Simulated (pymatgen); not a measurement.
# AuBr: X-ray and neutron lines compared

AuBr, tetragonal, space group I4₁/amd (No. 141); a = 6.940 Å and c = 9.252 Å. Both patterns were computed from this one structure by kinematic theory, for Co Kα radiation (1.7903 Å) and neutrons of 2.41 Å (nuclear scattering alone). The axis Q = 4π sin θ/λ doesn’t depend on the wavelength, so lines of the same planes stand at the same place.

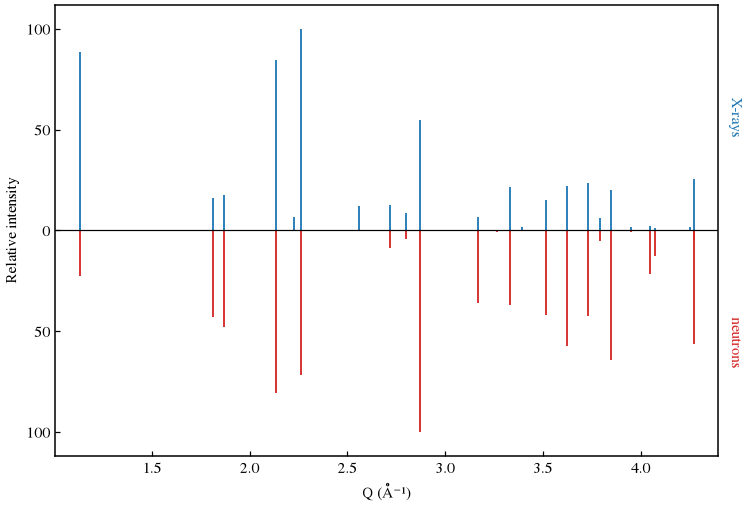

In the range that both cover, (202) (d = 2.776 Å) is the strongest line with X-rays and (213) (d = 2.188 Å) with neutrons. (213) goes from 55 % with X-rays to 100 % with neutrons. (101) goes from 89 % with X-rays to 22 % with neutrons. X-rays scatter from electrons, so Au with 79 of them outweighs Br with 35, and the atoms' scattering falls off towards high Q. Neutrons scatter from nuclei, without such a fall-off, and with scattering lengths that have nothing to do with the number of electrons: 7.6 fm for Au and 6.8 fm for Br. The X-ray pattern was computed with B factors of 0.9 to 1.1 Å², the neutron pattern with B factors of 0.7 to 0.9 Å². Both patterns are scaled to their strongest line in the range shown; lines under about 0.5 % are missing.

Run times and hardware (pymatgen, AuBr), all on 1 thread of Arm Neoverse V1, shared host:

| run | wall time |
| --- | --- |
| X-ray powder pattern | 1.3 s |
| neutron powder pattern | 1.4 s |
